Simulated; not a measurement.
# The energy per atom of LiHF2 (R-3m)

A reference phase for chemical potentials: LiHF2 (R-3m).

Main program and level: unnamed code; plane-wave PAW DFT, PBEsol; relaxation of a reference phase for chemical potentials; PAW set soft_1.

### 1. The starting structure

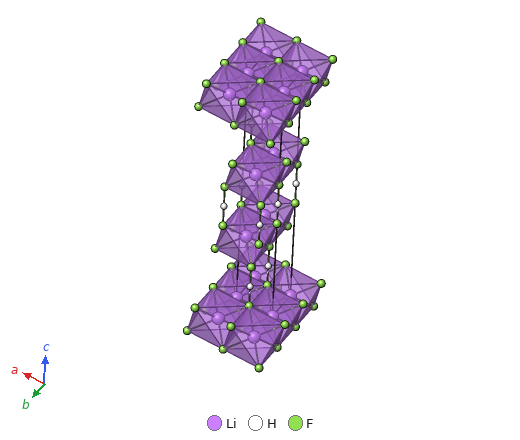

Start, viewed from a free direction; lithium purple, hydrogen white, fluorine green. 1×2×1 cells are drawn. This picture shows the conventional cell, with its axes. Some periodic images of atoms are drawn too.

### 2. Reference phase

Lattice and positions are set free, within the symmetry that the program keeps.

File pbesol/input.yaml:

```yaml
crystal:
  lattice:
    - [1.4669836, 0.8469634, 4.3666887]
    - [-1.4669836, 0.8469634, 4.3666887]
    - [0.0, -1.6939267, 4.3666887]
  atoms:
    - { symbol: Li, position: [1.0, 0.0, 0.0] }
    - { symbol: H, position: [0.5, 0.5, 0.5] }
    - { symbol: F, position: [0.41330188, 0.41330188, 0.41330188] }
    - { symbol: F, position: [0.58669812, 0.58669812, 0.58669812] }
basis:
  ecutwfc: 420
  xc_grid: 2
hamiltonian:
  xc: pbesol
  pseudopotentials: { kind: paw, paw: { folder: soft_1 }, xc_functional: pbe }
kpoints:
  mp_grid: { grid: [11, 11, 11] }
scf:
  occupations: { method: fermi_dirac, width: 0.01 }
  max_iter: 150
output:
  forces: true
  stress: true
relax:
  f_tol: 0.01
  max_steps: 60
  cell: {}
checkpoint:
  write: "../pbesol.run"
  compress: false
  write_wavefunctions: false
  write_every: 100000
```

Started as:

```console
> dft run input.yaml --threads 4 --pin off --max-ram 6594MiB --backend cpu --events-out ev --progress --plain --runs-dir out
```

Numbers of over 12 decimals in the logs are rounded to 6 here.

The program printed:

```text
[... repeated set-up lines and file paths are left out, and long positions are rounded to six places ...]
basis.fft_grid_basis auto: the FFT boxes are laid along the combinations [[1, 0, -1], [0, 1, -1], [0, 0, 1]] of the cell's own vectors, 2.934, 2.934 and 4.684 Å long. The dense box has 20×20×32 points. [...]
Engine: dft, aarch64-unknown-linux-gnu
Pseudopotentials: kind: paw
Pseudopotential: Li, paw, valence charge 3, recommended cutoff 420 eV (normal), soft_1/Li.paw
Pseudopotential: H, paw, valence charge 1, recommended cutoff 420 eV (normal), soft_1/H.paw
Pseudopotential: F, paw, valence charge 7, recommended cutoff 420 eV (normal), soft_1/F.paw
Functional definition: PBEsol
  exchange = pbesol_x
  correlation = pbesol_c
Crystal: 4 atoms, lattice volume = 32.553 Å³
Basis set: ecut = 420 eV, 645 PW (Γ), FFT grids on a1−a3, a2−a3, a3, exchange–correlation on 40×40×64 points (8 copies of the dense FFT grid, shifted against one another)
Bands: 13, of which v1, the nominal top of the filled ones, is band 9 counted from 1 (8 counted from 0)
Symmetry: 12 space group operations
Space group: R-3m (ITA 166), of the structure as read, at distance tolerance 3.2e-5 Å
k-points: 146 of 1331
Non-local potential: Li, projectors of the file, l = 0: 3, l = 1: 2, l = 2: 1
Non-local potential: H, projectors of the file, l = 0: 2, l = 1: 1
Non-local potential: F, projectors of the file, l = 0: 2, l = 1: 2, l = 2: 1
PAW form: soft (Blöchl's): semilocal exchange-correlation on the pseudo side does not see the compensation charge
PAW frozen core: F, regenerated for the run's functional, and the local potential with it (the file was generated under x = pbe(κ = 0.804, μ = 0.219515), c = pbe(β = 0.066725))
PAW one-centre angular grid: Li, 110 points (default); XC on 64 Gauss nodes
PAW one-centre angular grid: H, 110 points (default); XC on 64 Gauss nodes
PAW one-centre angular grid: F, 110 points (default); XC on 64 Gauss nodes
Initial density: superposition of atomic densities (chi_scale 0.1, normalization cell, long waves kept (reshape's long-wave potential 0.06 eV rms))
Initial wavefunctions: pseudopotential atomic-orbital guess
Functional: x = pbesol(κ = 0.804, μ = 0.123457), c = pbesol(β = 0.046)
SCF iter   1: F=—  HF=-1823.719868 eV  |F-HF|=—  |Δ(HF+E_count)|=         —  Δρ=6.37e-2  dr2=1.53e0  ethr=3.10e-3  ⟨swp⟩=5.6  Hψ=9523  notcnv=0
preconditioner: auto → none  [insulator: Δε(μ)=8.607 eV  Ē_g=21.004 eV  σ=0.010 eV  W_gap=1.00  n_scr=2 (ndim 8)  ℏωp=26.0 eV  f_vac=0.000  D(μ)=0.00/eV (n_scr^D=0)  ε∞_Penn≈2.5]
SCF iter   2: F=—  HF=-1823.340645 eV  |F-HF|=—  |Δ(HF+E_count)|=   3.79e-1  Δρ=2.91e-2  dr2=1.41e-1  ethr=3.10e-3  ⟨swp⟩=2.1  Hψ=4390  notcnv=0
SCF iter   3: F=—  HF=-1823.354267 eV  |F-HF|=—  |Δ(HF+E_count)|=   1.36e-2  Δρ=1.26e-2  dr2=3.07e-2  ethr=7.84e-4  ⟨swp⟩=2.4  Hψ=3346  notcnv=0
SCF iter   4: F=—  HF=-1823.356481 eV  |F-HF|=—  |Δ(HF+E_count)|=   2.21e-3  Δρ=3.67e-3  dr2=1.66e-3  ethr=1.71e-4  ⟨swp⟩=2.1  Hψ=3340  notcnv=0
SCF iter   5: F=—  HF=-1823.356983 eV  |F-HF|=—  |Δ(HF+E_count)|=   5.01e-4  Δρ=4.77e-4  dr2=3.38e-5  ethr=9.23e-6  ⟨swp⟩=2.2  Hψ=3363  notcnv=0
SCF iter   6: F=—  HF=-1823.357004 eV  |F-HF|=—  |Δ(HF+E_count)|=   2.17e-5  Δρ=3.46e-5  dr2=1.98e-7  ethr=1.88e-7  ⟨swp⟩=2.0  Hψ=3650  notcnv=0
SCF iter   7: F=-1823.357005 eV  HF=-1823.357005 eV  |F-HF|=1.12e-9  |Δ(HF+E_count)|=   2.89e-7  Δρ=3.72e-6  dr2=2.05e-9  ethr=5.56e-10  ⟨swp⟩=4.0  Hψ=5921  notcnv=0
SCF 1 converged in 7 iterations: F = -1823.357005 eV  dr2 = 2.05e-9
  greatest PAW one-centre occupation: 1.000 electrons in one spin orbital (limit 2), on the Li atom at site 0 (counted from 0), in its partial waves of l = 0
relax step   1: F+E_penalty+E_count = -1823.35700464 eV  Δ(F+E_penalty+E_count) = +0.000e0 eV  max|allowed force component| = 7.972e-2 eV/Å  Δτ_max = 0.0000 Å  P = +2.128 GPa  Ω = 32.553 Å³  (7 SCF iters, dr2 threshold 1.00e-7 eV, accepted)
[... the SCF cycles and remarks between the steps are left out from here to the last step ...]
relax step   2: F+E_penalty+E_count = -1823.36003286 eV  Δ(F+E_penalty+E_count) = -3.028e-3 eV  max|allowed force component| = 5.312e-3 eV/Å  Δτ_max = 0.0033 Å  P = +1.226 GPa  Ω = 32.982 Å³  energy of the carried Pulay correction = -1.318e-3 eV  (4 SCF iters, dr2 threshold 4.00e-7 eV, accepted)
relax step   3: F+E_penalty+E_count = -1823.36046893 eV  Δ(F+E_penalty+E_count) = -4.361e-4 eV  max|allowed force component| = 1.324e-2 eV/Å  Δτ_max = 0.0027 Å  P = -0.002 GPa  Ω = 33.675 Å³  energy of the carried Pulay correction = -3.409e-3 eV  (5 SCF iters, dr2 threshold 4.00e-7 eV, accepted)
relax step   4: F+E_penalty+E_count = -1823.36049014 eV  Δ(F+E_penalty+E_count) = -2.122e-5 eV  max|allowed force component| = 1.035e-3 eV/Å  Δτ_max = 0.0009 Å  P = -0.003 GPa  Ω = 33.672 Å³  energy of the carried Pulay correction = -3.399e-3 eV  (4 SCF iters, dr2 threshold 1.10e-8 eV, accepted)
relax step   5: F+E_penalty+E_count = -1823.36512802 eV  Δ(F+E_penalty+E_count) = -4.638e-3 eV  max|allowed force component| = 1.030e-3 eV/Å  Δτ_max = 0.0000 Å  P = +0.259 GPa  Ω = 33.672 Å³  stress off target by 3.50e-1 GPa  SCF on the basis re-selected at this cell (its energy is not comparable with the rows above)  (6 SCF iters)
relax step   6: F+E_penalty+E_count = -1823.36474391 eV  Δ(F+E_penalty+E_count) = +3.841e-4 eV  max|allowed force component| = 1.619e-3 eV/Å  Δτ_max = 0.0008 Å  P = +0.036 GPa  Ω = 33.863 Å³  energy of the carried Pulay correction = -6.387e-4 eV  (4 SCF iters, dr2 threshold 3.06e-7 eV, accepted)
relax step   7: F+E_penalty+E_count = -1823.36536131 eV  Δ(F+E_penalty+E_count) = -6.174e-4 eV  max|allowed force component| = 1.463e-3 eV/Å  Δτ_max = 0.0000 Å  P = +0.055 GPa  Ω = 33.863 Å³  stress off target by 7.80e-2 GPa  SCF on the basis re-selected at this cell (its energy is not comparable with the rows above)  (5 SCF iters)
relax step   8: F+E_penalty+E_count = -1823.36521122 eV  Δ(F+E_penalty+E_count) = +1.501e-4 eV  max|allowed force component| = 6.695e-5 eV/Å  Δτ_max = 0.0002 Å  P = +0.002 GPa  Ω = 33.912 Å³  energy of the carried Pulay correction = -1.634e-4 eV  (4 SCF iters, dr2 threshold 1.52e-8 eV, accepted)
iter 1 solved again at ethr=4.71e-8 eV; its pass at ethr=3.10e-3 eV (dr2=8.47e-6 eV) is discarded
SCF iter   1: F=—  HF=-1823.365415 eV  |F-HF|=—  |Δ(HF+E_count)|=         —  Δρ=1.98e-5  dr2=2.87e-8  ethr=4.71e-8  ⟨swp⟩=3.1  Hψ=15024  notcnv=0
SCF iter   2: F=—  HF=-1823.365389 eV  |F-HF|=—  |Δ(HF+E_count)|=   2.64e-5  Δρ=7.70e-6  dr2=8.57e-9  ethr=1.60e-10  ⟨swp⟩=2.5  Hψ=3434  notcnv=0
SCF iter   3: F=—  HF=-1823.365389 eV  |F-HF|=—  |Δ(HF+E_count)|=   2.40e-9  Δρ=4.21e-6  dr2=1.03e-9  ethr=4.76e-11  ⟨swp⟩=2.1  Hψ=2700  notcnv=0
SCF iter   4: F=—  HF=-1823.365389 eV  |F-HF|=—  |Δ(HF+E_count)|=   1.54e-9  Δρ=1.66e-6  dr2=1.94e-10  ethr=5.72e-12  ⟨swp⟩=2.7  Hψ=2914  notcnv=0
SCF iter   5: F=-1823.365389 eV  HF=-1823.365389 eV  |F-HF|=1.21e-11  |Δ(HF+E_count)|=  2.62e-10  Δρ=4.14e-7  dr2=2.01e-11  ethr=1.00e-12  ⟨swp⟩=4.0  Hψ=5955  notcnv=0
SCF 9 converged in 5 iterations: F = -1823.365389 eV  dr2 = 2.01e-11
relax step   9: F+E_penalty+E_count = -1823.36538855 eV  Δ(F+E_penalty+E_count) = -1.773e-4 eV  max|allowed force component| = 1.186e-5 eV/Å  Δτ_max = 0.0000 Å  P = +0.006 GPa  Ω = 33.912 Å³  stress off target by 8.58e-3 GPa  SCF on the basis re-selected at this cell (its energy is not comparable with the rows above)  (5 SCF iters)
basis re-selected at this cell: Δ(F+E_penalty+E_count) = -1.773e-4 eV, ΔP = +0.003 GPa vs the last step (what re-selecting the basis moved, of the pressure what is left beyond the Pulay correction that the steps carried, after the strain that the cell walked [...]
SCF converged after 5 iterations
Free energy (F): -1823.365389 eV
Harris-Foulkes:  -1823.365389 eV  (|F-HF|=1.21e-11)
Internal energy: -1823.365389 eV  (E = F + TS)
E sigma→0 (E₀):  -1823.365389 eV
Fermi energy:    2.903172 eV
--- Per-component energies (eV) ---
  E_band       = -200.933371
  E_kinetic    = 425.226847
  E_local      = -1391.255630  (includes V_loc(G=0)·N_el)
  E_nonlocal   = 156.539638
  E_hartree    = 495.316541
  E_xc         = -169.730739
  E_vxc        = -219.198121  (∫ρ·V_xc dr)
  E_paw        = -419.699448  (= ΣΔE_a)
  E_vpaw       = -162.880126  (= ΣTr[D̂ρ^β])
  E_aug_tail   = 0.000981  (compensation charges beyond the density's cutoff)
  E_ewald      = -919.848464
  E_core_change = 0.084885  (= ΣΔE_core)
  E_smearing   = -0.000000  (= −TS)
  E_closure    = 0.000000  (closes the sum)
  Σ components = -1823.365389   (vs F -1823.365389, Δ=0.00e0)
--- Forces (eV/Å), atoms counted from 1 ---
  atom   1  Li     0.00000000     0.00000000     0.00000000
  atom   2  H     -0.00000000     0.00000000    -0.00000000
  atom   3  F      0.00000000     0.00000000     0.00001186
  atom   4  F      0.00000000    -0.00000000    -0.00001186
  max |Σ_I F_I| component: 1.16e-18 eV/Å
--- Stress (GPa, compression-positive) ---
        0.008582       0.000000      -0.000000
        0.000000       0.008582      -0.000000
       -0.000000      -0.000000      -0.000586
  P = ⅓ Tr σ = 0.0055 GPa (0.055 kbar)
--- Relaxed structure (6 steps of the walk, 6 accepted, 3 SCFs on fresh bases) ---
  F+E_penalty+E_count = -1823.36538855 eV   max|allowed force component| = 1.186e-5 eV/Å   (the final SCF, on the basis selected at the relaxed cell)
  cell:  # Å, volume = 33.9123 Å³
    - [1.495115, 0.863205, 4.379427]
    - [-1.495115, 0.863205, 4.379427]
    - [0, -1.726411, 4.379427]
  atoms:
    - { symbol: Li, position: [1.0, 5.551115123125783e-17, 0.0] }
    - { symbol: H, position: [0.500000, 0.500000, 0.5] }
    - { symbol: F, position: [0.413113, 0.413113, 0.413113] }
    - { symbol: F, position: [0.586887, 0.586887, 0.586887] }
```

It took 7.6 s on 4 threads of Arm Neoverse V1, shared host; peak memory 0.36 GiB.

Step by step:

```tsv
step	energy less that of the first step (eV)	largest force component (eV/Å)	pressure (GPa)	volume (Å³)
1	0.0000	0.0797	2.13	32.55
2	-0.0030	0.0053	1.23	32.98
3	-0.0035	0.0132	0.00	33.67
4	-0.0035	0.0010	0.00	33.67
5	-0.0081	0.0010	0.26	33.67
6	-0.0077	0.0016	0.04	33.86
7	-0.0084	0.0015	0.05	33.86
8	-0.0082	0.0001	0.00	33.91
9*	-0.0084	0.0000	0.01	33.91
```

Relaxation steps marked * repeat the geometry before them on a plane-wave basis chosen anew for their cell, so energy and pressure can jump there. The log counts 3 steps on a newly chosen plane-wave basis, not all of them marked here; energy and pressure can jump at such steps.

Forces are held to the 12 operations that the run works with; a distortion that breaks them can't arise in this run.

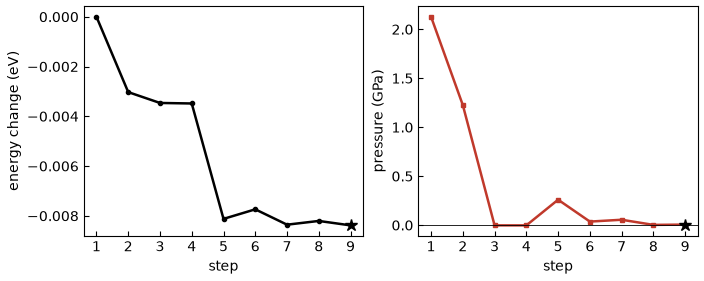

Energy and pressure along the relaxation. Stars mark steps on a basis chosen anew.

```tsv
conventional cell, symmetrised	before	after	change
a (Å)	2.934	2.990	+1.9 %
b (Å)	2.934	2.990	+1.9 %
c (Å)	13.100	13.138	+0.3 %
volume (Å³/atom)	8.14	8.48	+4.2 %
```

The relaxed structure:

```xyz
4
Lattice="1.4951 0.8632 4.3794 -1.4951 0.8632 4.3794 0.0000 -1.7264 4.3794" Properties=species:S:1:pos:R:3 pbc="T T T"
Li    1.4951    0.8632    4.3794
H     0.0000    0.0000    6.5691
F     0.0000    0.0000    5.4276
F     0.0000    0.0000    7.7107
```

Numbers from this step:

```
energy per atom on the program's zero : -455.8413 eV
```

The relaxation ends with a largest force component of 1.2e-5 eV/Å and a pressure of 0.01 GPa.

### 3. Summary of results

```json
{
  "formation energy from Li (bcc), H (H2 molecule) and F (F2 molecule)": "-2.364 eV/atom",
  "volume per atom, start and end": "8.14 and 8.48 Å³",
  "cell vectors at the end, lengths": "4.707, 4.707, 4.707 Å"
}
```

In words: The cell grew by 4.2 % in volume. The energy per atom is on the program's own zero and has a meaning only in differences between runs alike.

[Logs are printed without paths, hosts, clocks, repeated set-up lines and the standing remarks that a program may print on its own settings, such as how far it seeks lower states.]

[Elemental Th, Pa, Ac and Ra were run at their measured lattice, without relaxation.]

[Hosts, paths, dates, database ids (printed as entryN), source tags and the programs' standing remarks are cut or masked in the printed files.]
